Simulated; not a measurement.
# ScZn: one atom moved over a plane

Aim: for ScZn, map the energy of atom 1 (Sc) over a plane.

Computed with an electronic-structure code (DFT r2SCAN, scalar-relativistic, plane waves, PAW, unless a step's input says otherwise).

**1. The system as given**

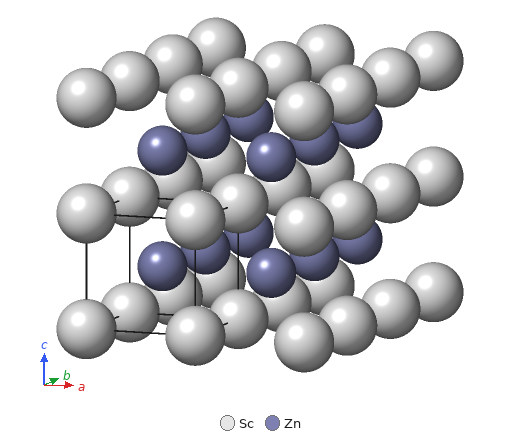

Start, viewed slightly off an axis; scandium white, zinc blue. 2×3×2 cells are drawn. Atoms on the faces are drawn again on the opposite ones.

As a file:

```xyz
2
Lattice="3.3500 0.0000 0.0000 0.0000 3.3500 0.0000 0.0000 0.0000 3.3500" Properties=species:S:1:pos:R:3 pbc="T T T"
Sc    0.0000    0.0000    0.0000
Zn    1.6750    1.6750    1.6750
```

No relaxation comes first: the listed cell is the starting point.

**2. Zero of energy**

The reference gives a free energy of -5467.1012 eV, pressure -1.38 GPa, largest force 0.000 eV/Å and gap on the mesh none (metal). It was computed beforehand with the settings of the runs below.

**3. The scan: one atom moved over a plane**

Atom 1 (Sc) is moved by p along (0.707, 0.707, 0.000) and q along (0.000, 0.000, 1.000) (Å), all else fixed; its images in the other cells move with it. Points alike by symmetry are run once.

**4. At p = -0.600, q = -0.600**

input.yaml reads:

```yaml
crystal:
  lattice:
    - [3.35, 0.0, 0.0]
    - [0.0, 3.35, 0.0]
    - [0.0, 0.0, 3.35]
  atoms:
    - { symbol: Sc, position: [-0.1266459907, -0.1266459907, -0.1791044776] }
    - { symbol: Zn, position: [0.5, 0.5, 0.5] }
basis:
  ecutwfc: 500
kpoints:
  mp_grid: { grid: [14, 14, 14] }
hamiltonian:
  xc: r2scan
scf:
  occupations: { method: gaussian, width: 0.15 }
output:
  forces: true
  stress: true
  eigenvalues: true
```

Started as:

```
$ dft run input.yaml --threads 1 --pin off --max-ram 2560MiB --backend cpu --events-out ev --progress --plain --runs-dir out
```

Standard output, cut to the lines that bear on the results:

```text
Warning: RAYON_NUM_THREADS=1 ignored (pool sized by the plan → 1); use --threads N
[...]
Pseudopotentials: kind: paw
Pseudopotential: Sc, paw, valence charge 11, recommended cutoff 500 eV (meta_gga), Sc.paw
Pseudopotential: Zn, paw, valence charge 12, recommended cutoff 500 eV (meta_gga), Zn.paw
Functional definition: r2SCAN
[...]
Crystal: 2 atoms, lattice volume = 37.595 Å³
Basis set: ecut = 500 eV, 949 PW (Γ), exchange–correlation on 100×100×100 points (64 copies of the dense FFT grid, shifted against one another)
Bands: 16, of which v1, the nominal top of the filled ones, is band 12 counted from 1 (11 counted from 0)
Symmetry: 2 space group operations
Space group: Cm (ITA 8), of the structure as read, at distance tolerance 3.4e-5 Å
k-points: 744 of 2744 (time reversal used)
[...]
SCF iter   1: F=—  HF=-5464.952042 eV  |F-HF|=—  |Δ(HF+E_count)|=         —  Δρ=1.87e-2  dr2=1.48e-1  dr2_τ=1.35e-2  ethr=1.77e-3  ⟨swp⟩=5.0  Hψ=60505  notcnv=0
[...]
SCF iter   7: F=-5464.965743 eV  HF=-5464.965743 eV  |F-HF|=4.58e-8  |Δ(HF+E_count)|=   2.67e-7  Δρ=1.43e-5  dr2=8.97e-8  dr2_τ=4.25e-9  ethr=4.35e-10  ⟨swp⟩=3.9  Hψ=52948  notcnv=0
[...]
SCF converged after 7 iterations
Free energy (F): -5464.965743 eV
[...]
E sigma→0 (E₀):  -5464.955538 eV
Entropy (-TS):   -0.020410 eV (-10.205 meV/atom)
Fermi energy:    10.260153 eV
[...]
--- Forces (eV/Å), atoms counted from 1 ---
  atom   1  Sc     4.03365023     4.03365023     4.34392728
  atom   2  Zn    -4.03372618    -4.03372618    -4.34401531
[...]
--- Stress (GPa, compression-positive) ---
       20.553380      15.268052      15.755458
       15.268052      20.553380      15.755458
       15.755460      15.755460      13.414925
  P = ⅓ Tr σ = 18.1739 GPa (181.739 kbar)
--- Band table (eV; the first three rows and the last of 744) ---
  k-point 0: bands = ["-41.1583", "-18.9961", "-18.6914", "-18.6898", "2.0631", "2.1662", "2.2088", "2.6181", "2.6363", "2.6544", "10.0304", "10.1660", "13.2412", "13.7145", "13.7182", "17.3616"]
[...]
```

Wall time 69 s (1 thread of Oxide Virtual Turin-like (Zen 5), shared host); peak memory 0.97 GiB.

**5. At p = -0.600, q = 0.000**

input.yaml: that of step 4 with these lines changed.

```diff
@@ -6,3 +6,3 @@
   atoms:
-    - { symbol: Sc, position: [-0.1266459907, -0.1266459907, -0.1791044776] }
+    - { symbol: Sc, position: [-0.1266459907, -0.1266459907, 0.0] }
     - { symbol: Zn, position: [0.5, 0.5, 0.5] }
```

Started as:

```
$ dft run input.yaml --threads 1 --pin off --max-ram 2560MiB --backend cpu --events-out ev --progress --plain --runs-dir out
```

Standard output, cut to the lines that bear on the results:

```text
[...]
SCF converged after 7 iterations
Free energy (F): -5466.289336 eV
[...]
E sigma→0 (E₀):  -5466.280252 eV
Entropy (-TS):   -0.018169 eV (-9.084 meV/atom)
Fermi energy:    10.409665 eV
[...]
--- Forces (eV/Å), atoms counted from 1 ---
  atom   1  Sc     2.21367548     2.21367548     0.00000000
  atom   2  Zn    -2.21370612    -2.21370612     0.00000000
[...]
--- Stress (GPa, compression-positive) ---
        5.541569       7.923725       0.000000
        7.923725       5.541569       0.000000
        0.000000       0.000000      11.276221
  P = ⅓ Tr σ = 7.4531 GPa (74.531 kbar)
--- Band table (eV; the first three rows and the last of 456) ---
  k-point 0: bands = ["-41.2300", "-18.8397", "-18.8344", "-18.7740", "2.4860", "2.6493", "2.7726", "2.9171", "3.0951", "3.0959", "10.2806", "10.5173", "13.3717", "13.5966", "13.6594", "16.4503"]
[...]
```

Run time: 36 s. Hardware: 1 thread of Oxide Virtual Turin-like (Zen 5), shared host; peak memory 0.77 GiB.

**6. At p = 0.000, q = -0.600**

input.yaml: that of step 5 with these lines changed.

```diff
@@ -6,3 +6,3 @@
   atoms:
-    - { symbol: Sc, position: [-0.1266459907, -0.1266459907, 0.0] }
+    - { symbol: Sc, position: [0.0, 0.0, -0.1791044776] }
     - { symbol: Zn, position: [0.5, 0.5, 0.5] }
@@ -20 +20,5 @@
   eigenvalues: true
+  write_density: true
+  write_potential: true
+  elf: true
+  volumetric_format: npy
```

Started as:

```
$ dft run input.yaml --threads 1 --pin off --max-ram 2560MiB --backend cpu --events-out ev --progress --plain --runs-dir out
```

Standard output, cut to the lines that bear on the results:

```text
[...]
SCF converged after 7 iterations
Free energy (F): -5466.422664 eV
[...]
E sigma→0 (E₀):  -5466.414818 eV
Entropy (-TS):   -0.015693 eV (-7.846 meV/atom)
Fermi energy:    10.431929 eV
[...]
--- Forces (eV/Å), atoms counted from 1 ---
  atom   1  Sc     0.00000000     0.00000000     2.25150857
  atom   2  Zn     0.00000000     0.00000000    -2.25158061
[...]
--- Stress (GPa, compression-positive) ---
        8.819874       0.000000      -0.000000
        0.000000       8.819874       0.000000
       -0.000000       0.000000       1.810673
  P = ⅓ Tr σ = 6.4835 GPa (64.835 kbar)
--- Band table (eV; the first three rows and the last of 288) ---
  k-point 0: bands = ["-41.2407", "-18.8273", "-18.8273", "-18.8066", "2.4602", "2.6829", "2.8758", "2.9955", "3.1486", "3.1486", "10.1919", "10.7477", "13.4891", "13.4891", "13.6218", "16.3472"]
[...]
```

Wall time 22 s (1 thread of Oxide Virtual Turin-like (Zen 5), shared host); peak memory 0.62 GiB.

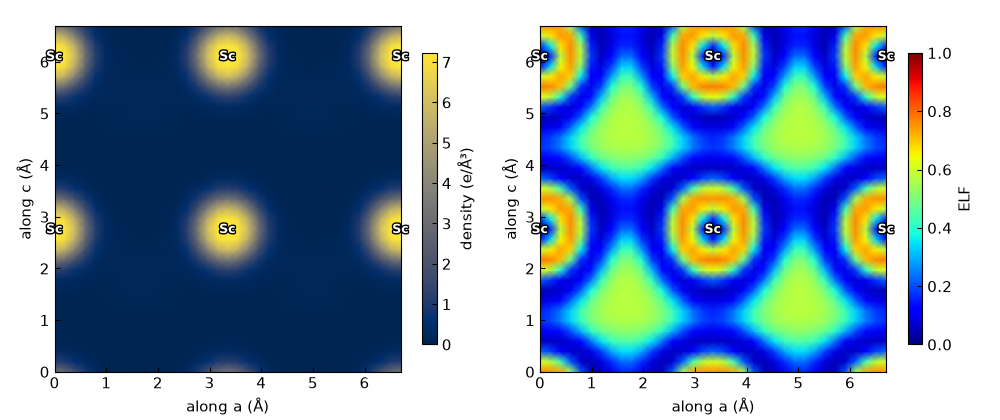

Density (left) and ELF (right) in a lattice plane of the grid's cell (edges 3.35 and 3.35 Å, at 0.000 of the third edge), which holds Sc. Only atoms in the plane are labelled. Both are smooth fields of the valence electrons: close to the nuclei they are not physical.

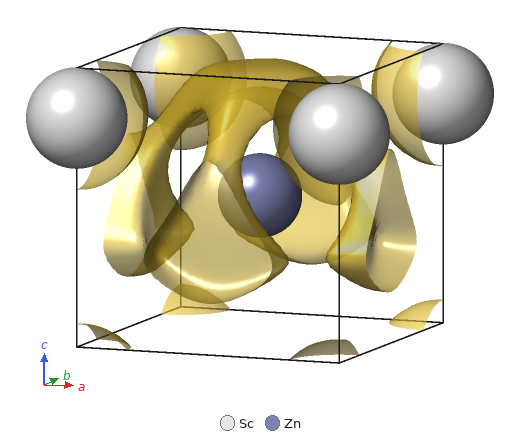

Surface of ELF = 0.46, drawn in one cell.

Outside the cores ELF peaks at 0.57 between the atoms, 1.7 Å from Zn; 0.52 beside Zn, off the lines to its neighbours, 1.5 Å from Zn.

**7. At p = -0.600, q = -0.300**

input.yaml: that of step 6 with these lines changed.

```diff
@@ -6,3 +6,3 @@
   atoms:
-    - { symbol: Sc, position: [0.0, 0.0, -0.1791044776] }
+    - { symbol: Sc, position: [-0.1266459907, -0.1266459907, -0.0895522388] }
     - { symbol: Zn, position: [0.5, 0.5, 0.5] }
```

Started as:

```
$ dft run input.yaml --threads 1 --pin off --max-ram 2560MiB --backend cpu --events-out ev --progress --plain --runs-dir out
```

Standard output, cut to the lines that bear on the results:

```text
Warning: RAYON_NUM_THREADS=1 ignored (pool sized by the plan → 1); use --threads N
[...]
[... 4 set-up lines as earlier in the session ...]
[...]
Crystal: 2 atoms, lattice volume = 37.595 Å³
Basis set: ecut = 500 eV, 949 PW (Γ), exchange–correlation on 100×100×100 points (64 copies of the dense FFT grid, shifted against one another)
Bands: 16, of which v1, the nominal top of the filled ones, is band 12 counted from 1 (11 counted from 0)
[... 2 set-up lines as earlier in the session ...]
k-points: 744 of 2744 (time reversal used)
[...]
the search or the solves at the SCF's close seem to have found levels that the self-consistency loop had missed (the run counts 2). By its estimate they hold under 1e-12 electrons; where the run keeps them, the occupations were computed again with them
[...]
SCF converged after 7 iterations
Free energy (F): -5465.956035 eV
[...]
E sigma→0 (E₀):  -5465.946356 eV
Entropy (-TS):   -0.019358 eV (-9.679 meV/atom)
Fermi energy:    10.362978 eV
[...]
--- Forces (eV/Å), atoms counted from 1 ---
  atom   1  Sc     2.66839034     2.66839034     2.21932292
  atom   2  Zn    -2.66843148    -2.66843148    -2.21933962
[...]
--- Stress (GPa, compression-positive) ---
        9.246343       9.782477       8.342613
        9.782477       9.246343       8.342613
        8.342612       8.342612      12.297246
  P = ⅓ Tr σ = 10.2633 GPa (102.633 kbar)
--- Band table (eV; the first three rows and the last of 744) ---
  k-point 0: bands = ["-41.2035", "-18.8996", "-18.7602", "-18.7481", "2.5070", "2.5224", "2.5796", "2.7289", "2.9804", "2.9852", "10.2570", "10.3605", "13.3144", "13.6623", "13.6776", "16.8928"]
[...]
```

It took 56 s on 1 thread of Oxide Virtual Turin-like (Zen 5), shared host; peak memory 0.95 GiB.

The maps below are laid out on this run's own conventional cell (a, b, c = 4.738, 4.738, 3.350 Å).

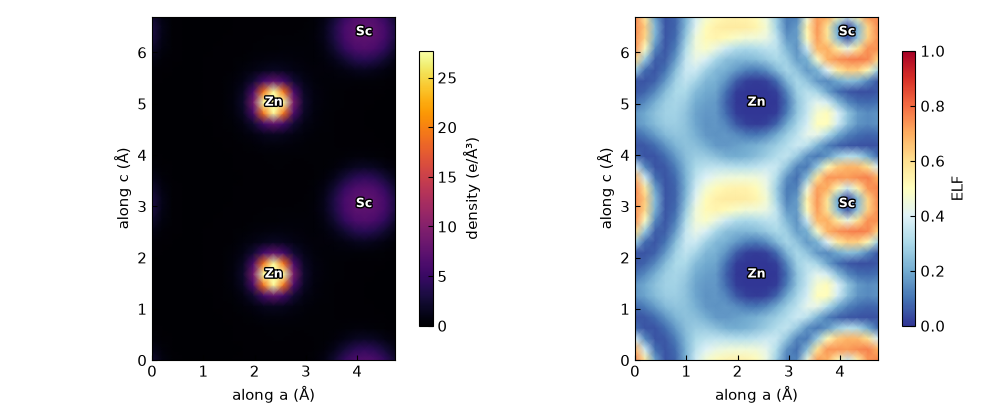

Density (left) and ELF (right) in a lattice plane of the grid's cell (edges 4.74 and 3.35 Å, at 0.000 of the third edge), which holds Sc and Zn. Only atoms in the plane are labelled; the density scale stops at 27.69 e/Å³. Both are smooth fields of the valence electrons: close to the nuclei they are not physical.

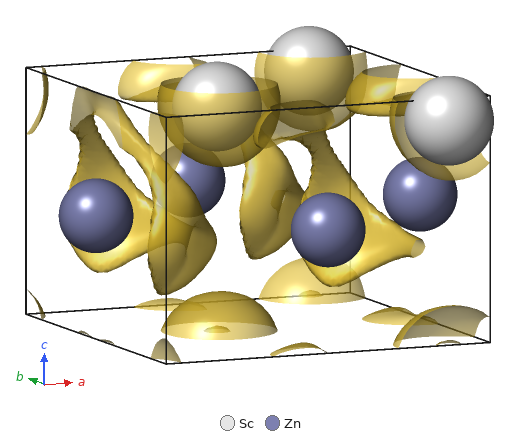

Surface of ELF = 0.51, drawn in one cell.

The highest ELF values outside the cores: 0.57 beside Zn, off the lines to its neighbours, 1.5 Å from Zn.

[end of part 1 of 2]
